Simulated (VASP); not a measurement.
# Interstitial O in GePt, part 2 of 6

Aim: the formation energy and local structure of interstitial O in GePt. The start is a cell from a database of measured crystal structures.

VASP 6.6.1, plane waves and PAW; the level of theory is named at each step.

So far. Step 2 (The host at zero pressure): The run ended after 7 ionic steps, 0.011 eV below its first step, once forces and stress met EDIFFG = -0.02.

**3. The perfect supercell**

Level of this step: PBEsol; plane waves and PAW (Pt, Ge) (VASP).

System of this step: GePt. The structure is orthorhombic, space group Pnma (No. 62). Conventional cell: a = 5.723 Å, b = 3.709 Å, c = 6.126 Å, α = 90.00°, β = 90.00°, γ = 90.00°. Nearest to Pt lie 6 Ge at 2.49 to 2.66 Å. Nearest to Ge lie 6 Pt at 2.49 to 2.66 Å. Farther neighbours are not listed.

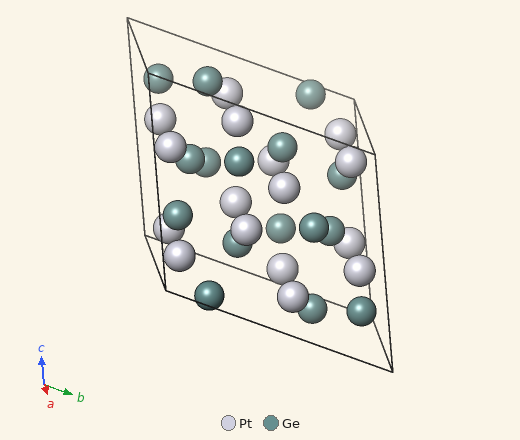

The cell of this step (platinum light grey, germanium teal).

The same cell, mesh and cutoff without the defect give the energy to subtract and, in a gapped host, the band edges to count from, so that most errors cancel.

The input, INCAR:

```
SYSTEM = GePt
PREC = Normal
ENCUT = 400
EDIFF = 1E-05
NELM = 120
ISMEAR = 1
SIGMA = 0.2
LREAL = Auto
ALGO = Fast
GGA = PS
NBANDS = 136
LASPH = .TRUE.
LORBIT = 11
LWAVE = .FALSE.
LCHARG = .FALSE.
KPAR = 4
```

The input, POSCAR:

```
GePt
1.0
   -5.7228035426      3.7092622332      6.1261694956
    5.7228035426     -3.7092622332      6.1261694956
    5.7228035426      3.7092622332     -6.1261694956
Pt Ge
16 16
Direct
    0.7791277847      0.4044050963      0.3752773117
    0.2791277847      0.9044050963      0.3752773117
    0.2791277846      0.4044050963      0.8752773116
    0.7791277846      0.9044050963      0.8752773116
    0.2791277847      0.4038504730      0.3747226884
    0.7791277847      0.9038504730      0.3747226884
    0.7791277847      0.4038504730      0.8747226884
    0.2791277847      0.9038504730      0.8747226884
    0.7208722153      0.5961495270      0.6252773117
    0.2208722154      0.0961495270      0.6252773116
    0.2208722154      0.5961495270      0.1252773117
    0.7208722154      0.0961495270      0.1252773117
    0.2208722154      0.5955949037      0.6247226884
    0.7208722153      0.0955949037      0.6247226884
    0.7208722153      0.5955949037      0.1247226884
    0.2208722154      0.0955949037      0.1247226884
    0.5809206811      0.6133881180      0.7824674370
    0.0809206811      0.1133881180      0.7824674370
    0.0809206810      0.6133881180      0.2824674370
    0.5809206811      0.1133881180      0.2824674370
    0.5809206811      0.7984532441      0.4675325631
    0.0809206811      0.2984532441      0.4675325631
    0.0809206811      0.7984532441      0.9675325631
    0.5809206811      0.2984532441      0.9675325631
    0.4190793190      0.2015467559      0.5324674370
    0.9190793190      0.7015467559      0.5324674370
    0.9190793190      0.2015467559      0.0324674370
    0.4190793190      0.7015467559      0.0324674370
    0.4190793190      0.3866118820      0.2175325631
    0.9190793190      0.8866118820      0.2175325631
    0.9190793190      0.3866118820      0.7175325630
    0.4190793190      0.8866118820      0.7175325631
```

The input, KPOINTS:

```
Automatic mesh
0
Gamma
4 4 4
0 0 0
```

PAW data sets: Pt and Ge (PBE family, release 64).

On the command line:

```
mpirun -np 4 vasp_std
```

The program printed:

```text
[banner, memory and clock lines left out]
running    4 mpi-ranks, on    1 nodes
 distrk:  each k-point on    1 cores,    4 groups
 distr:  one band on    1 cores,    1 groups

 POSCAR found type information on POSCAR PtGe
 POSCAR found :  2 types and      32 ions
 [... a notice as in an earlier step ...]

 LDA part: xc-table for (Slater+PW92), standard interpolation
 POSCAR, INCAR and KPOINTS ok, starting setup
 FFT: planning ... GRIDC
 FFT: planning ... GRID_SOFT
 FFT: planning ... GRID
 WAVECAR not read
 entering main loop
       N       E                     dE             d eps       ncg     rms          rms(c)
DAV:   1     0.103764564077E+04    0.10376E+04   -0.88644E+04  4896   0.122E+03
DAV:   2    -0.142532391030E+03   -0.11802E+04   -0.11204E+04  5456   0.260E+02
DAV:   3    -0.213014020514E+03   -0.70482E+02   -0.68056E+02  5792   0.554E+01
DAV:   4    -0.214987067014E+03   -0.19730E+01   -0.19462E+01  5808   0.909E+00
DAV:   5    -0.215039458119E+03   -0.52391E-01   -0.52259E-01  5888   0.134E+00    0.431E+01
RMM:   6    -0.207046373231E+03    0.79931E+01   -0.38313E+01  4897   0.148E+01    0.194E+01
RMM:   7    -0.206349272330E+03    0.69710E+00   -0.28998E+00  5122   0.371E+00    0.899E+00
RMM:   8    -0.206194091100E+03    0.15518E+00   -0.87229E-01  5368   0.189E+00    0.979E-01
RMM:   9    -0.206211414544E+03   -0.17323E-01   -0.19518E-01  5872   0.715E-01    0.530E-01
RMM:  10    -0.206212833612E+03   -0.14191E-02   -0.26835E-02  5701   0.298E-01    0.199E-01
RMM:  11    -0.206213083719E+03   -0.25011E-03   -0.65400E-03  5656   0.161E-01    0.552E-02
RMM:  12    -0.206213282868E+03   -0.19915E-03   -0.24253E-03  5899   0.888E-02    0.496E-02
RMM:  13    -0.206213282428E+03    0.43989E-06   -0.40390E-04  5555   0.455E-02    0.187E-02
RMM:  14    -0.206213291854E+03   -0.94264E-05   -0.13786E-04  5151   0.192E-02    0.107E-02
RMM:  15    -0.206213291904E+03   -0.49755E-07   -0.25303E-05  3349   0.109E-02
   1 F= -.20621329E+03 E0= -.20621531E+03  d E =0.605025E-02
```

It took 2.1 min on 4 MPI ranks of Intel Xeon 6975P-C (Granite Rapids), shared host; peak memory 2.7 GiB.

Parts of OUTCAR (step 3):

```text
  LATTYP: Found a body centered orthorhombic cell.
 ALAT       =     7.4185244664
 B/A-ratio  =     1.5428414555
 C/A-ratio  =     1.6515870571

 Found     18 irreducible k-points:

   k-points           NKPTS =     18   k-points in BZ     NKDIM =     18   number of bands    NBANDS=    136

   dimension x,y,z NGX =    48 NGY =   48 NGZ =   48
   dimension x,y,z NGXF=    96 NGYF=   96 NGZF=   96

   ENCUT  =  400.0 eV  29.40 Ry    5.42 a.u.  14.95 14.95 14.95*2*pi/ulx,y,z

   NELECT =     224.0000    total number of electrons

 E-fermi :   8.6476

 k-point     1 :       0.0000    0.0000    0.0000
  band No.  band energies     occupation
    ...
    106       7.1703      2.00000
    107       7.2611      2.00000
    108       7.2630      2.00000
    109       7.2630      2.00000
    110       7.7193      2.00000
    111       9.1795     -0.00111
    112       9.1795     -0.00111
    113       9.2591     -0.00014
    114       9.2591     -0.00014
    115       9.2591     -0.00014
    ...

 k-point     2 :       0.2500   -0.0000    0.0000
  band No.  band energies     occupation
    ...
    106       7.2174      2.00000
    107       7.2389      2.00000
    108       7.2978      2.00000
    109       7.2978      2.00000
    110       7.8617      2.00000
    111       8.7423      0.28978
    112       9.1024     -0.00599
    113       9.1024     -0.00599
    114       9.3162     -0.00002
    115       9.3162     -0.00002
    ...

  Total        0.5612737      0.4430685     -2.6434441      0.0000000      0.0000000      0.0000000
  in kB        1.7287806      1.3646967     -8.1420795      0.0000000      0.0000000      0.0000000
  external PRESSURE =      -1.6828674 kB  Pullay stress =       0.0000000 kB

  energy-cutoff  :      400.00
  volume of cell :      520.17
      direct lattice vectors                 reciprocal lattice vectors
    -5.722803543  3.709262233  6.126169496     0.000000000  0.134797695  0.081617069
     5.722803543 -3.709262233  6.126169496     0.087369765  0.000000000  0.081617069
     5.722803543  3.709262233 -6.126169496     0.087369765  0.134797695  0.000000000

 POSITION                                       TOTAL-FORCE (eV/Angst)
 -----------------------------------------------------------------------------------
      0.00317      2.78195      4.95151        -0.014197     -0.000000      0.070028
      5.72598     -0.92732      4.95151        -0.014197     -0.000000      0.070028
      5.72598      2.78195     -1.17466        -0.014197      0.000000      0.070028
      5.72598      2.78195      4.95151        -0.014197      0.000000      0.070028
      2.85823      0.92732      1.88843         0.014197     -0.000000      0.070028
      2.85823      0.92732      8.01460         0.014197     -0.000000      0.070028
      2.85823      4.63658      1.88843         0.014197      0.000000      0.070028
      8.58103      0.92732      1.88843         0.014197     -0.000000      0.070028
      2.86458      2.78195      4.23774        -0.014197     -0.000000     -0.070028
      2.86458      2.78195     -1.88843        -0.014197      0.000000     -0.070028
      2.86458     -0.92732      4.23774        -0.014197      0.000000     -0.070028
     -2.85823      2.78195      4.23774        -0.014197     -0.000000     -0.070028
      5.71963      0.92732      1.17466         0.014197      0.000000     -0.070028
     -0.00317      4.63658      1.17466         0.014197      0.000000     -0.070028
     -0.00317      0.92732      7.30083         0.014197     -0.000000     -0.070028
     -0.00317      0.92732      1.17466         0.014197     -0.000000     -0.070028
      4.66371      2.78195      2.52301        -0.030004     -0.000000     -0.003483
      4.66371      2.78195     -3.60316        -0.030004     -0.000000     -0.003483
      4.66371     -0.92732      2.52301        -0.030004     -0.000000     -0.003483
     -1.05909      2.78195      2.52301        -0.030004     -0.000000     -0.003483
      3.92049      0.92732      5.58609         0.030004      0.000000     -0.003483
      3.92049      0.92732     -0.54007         0.030004      0.000000     -0.003483
      9.64330      0.92732     -0.54007         0.030004      0.000000     -0.003483
      3.92049      4.63658     -0.54007         0.030004      0.000000     -0.003483
      1.80231      2.78195      0.54007        -0.030004     -0.000000      0.003483
      1.80231      2.78195      6.66624        -0.030004     -0.000000      0.003483
     -3.92049      2.78195      6.66624        -0.030004     -0.000000      0.003483
      1.80231     -0.92732      6.66624        -0.030004      0.000000      0.003483
      1.05909      0.92732      3.60316         0.030004      0.000000      0.003483
      1.05909      0.92732      9.72933         0.030004      0.000000      0.003483
      1.05909      4.63658      3.60316         0.030004      0.000000      0.003483
      6.78189      0.92732      3.60316         0.030004      0.000000      0.003483
 -----------------------------------------------------------------------------------
    total drift:                               -0.000000     -0.000002      0.000001

  FREE ENERGIE OF THE ION-ELECTRON SYSTEM (eV)
  ---------------------------------------------------
  free  energy   TOTEN  =      -206.2132919041 eV

  energy  without entropy=     -206.2193421583  energy(sigma->0) =     -206.21530866

 total charge
# of ion       s       p       d       tot
------------------------------------------
    1        0.651   0.624   8.171   9.447
    2        0.651   0.624   8.171   9.447
    3        0.651   0.624   8.171   9.447
    4        0.651   0.624   8.171   9.447
    5        0.651   0.624   8.171   9.447
    6        0.651   0.624   8.171   9.447
    7        0.651   0.624   8.171   9.447
    8        0.651   0.624   8.171   9.447
    9        0.651   0.624   8.171   9.447
   10        0.651   0.624   8.171   9.447
   11        0.651   0.624   8.171   9.447
   12        0.651   0.624   8.171   9.447
   13        0.651   0.624   8.171   9.447
   14        0.651   0.624   8.171   9.447
   15        0.651   0.624   8.171   9.447
   16        0.651   0.624   8.171   9.447
   17        1.125   1.135   0.125   2.385
   18        1.125   1.135   0.125   2.385
   19        1.125   1.135   0.125   2.385
   20        1.125   1.135   0.125   2.385
   21        1.125   1.135   0.125   2.385
   22        1.125   1.135   0.125   2.385
   23        1.125   1.135   0.125   2.385
   24        1.125   1.135   0.125   2.385
   25        1.125   1.135   0.125   2.385
   26        1.125   1.135   0.125   2.385
   27        1.125   1.135   0.125   2.385
   28        1.125   1.135   0.125   2.385
   29        1.125   1.135   0.125   2.385
   30        1.125   1.135   0.125   2.385
   31        1.125   1.135   0.125   2.385
   32        1.125   1.135   0.125   2.385
--------------------------------------------------
tot         28.420  28.154 132.743 189.317

[... 2 parts as in an earlier step ...]

[... 7 further parts left out ...]
```

This step gave:

```
electronic cycles       : 15
electrons               : 224
free energy (TOTEN)     : -206.2133 eV
energy at zero smearing : -206.2153 eV
Fermi energy            : 8.648 eV
```

Force (size) by element, in eV/Å:

```csv
element,atoms,mean,spread (r.m.s.),least,largest
Pt,16,0.0715,0.0000,0.0715,0.0715
Ge,16,0.0302,0.0000,0.0302,0.0302
```

The atoms with the largest values:

```csv
atom,"x, y, z (Å)",force (eV/Å)
Pt1,"0.00, 2.78, 4.95","-0.0142, 0.0000, 0.0700"
Pt2,"5.73, -0.93, 4.95","-0.0142, 0.0000, 0.0700"
Pt3,"5.73, 2.78, -1.17","-0.0142, 0.0000, 0.0700"
Pt4,"5.73, 2.78, 4.95","-0.0142, 0.0000, 0.0700"
Pt5,"2.86, 0.93, 1.89","0.0142, 0.0000, 0.0700"
Pt6,"2.86, 0.93, 8.01","0.0142, 0.0000, 0.0700"
Pt7,"2.86, 4.64, 1.89","0.0142, 0.0000, 0.0700"
Pt8,"8.58, 0.93, 1.89","0.0142, 0.0000, 0.0700"
```

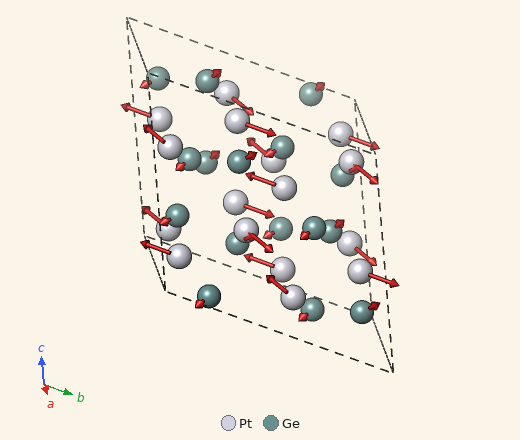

Force as arrows, the longest 0.0715 eV/Å.

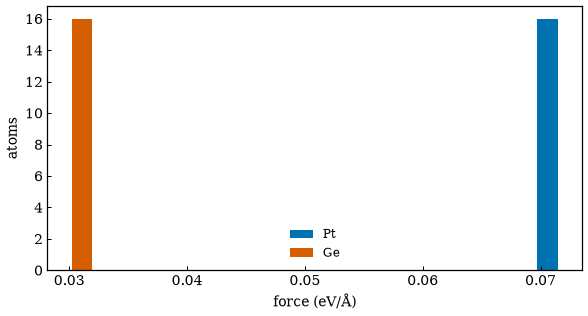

Force as a stacked histogram.

The host is treated as a metal, as its relaxation found a gap under 0.3 eV or none, and only the neutral defect is run.

[end of part 2 of 6]

[Lines on the potential files, build, host, timing and source positions are cut from VASP's logs without a mark.]

[Logs are printed without paths, hosts, clocks, repeated set-up lines and the standing remarks that a program may print on its own settings, such as how far it seeks lower states.]

[Hosts, paths, dates, database ids (printed as entryN), source tags and the programs' standing remarks are cut or masked in the printed files.]

[Runs that stopped without an error message from VASP are left out.]

[In band tables of VASP the shares of atoms and orbitals are scaled to a sum of 1 inside the atoms' spheres.]
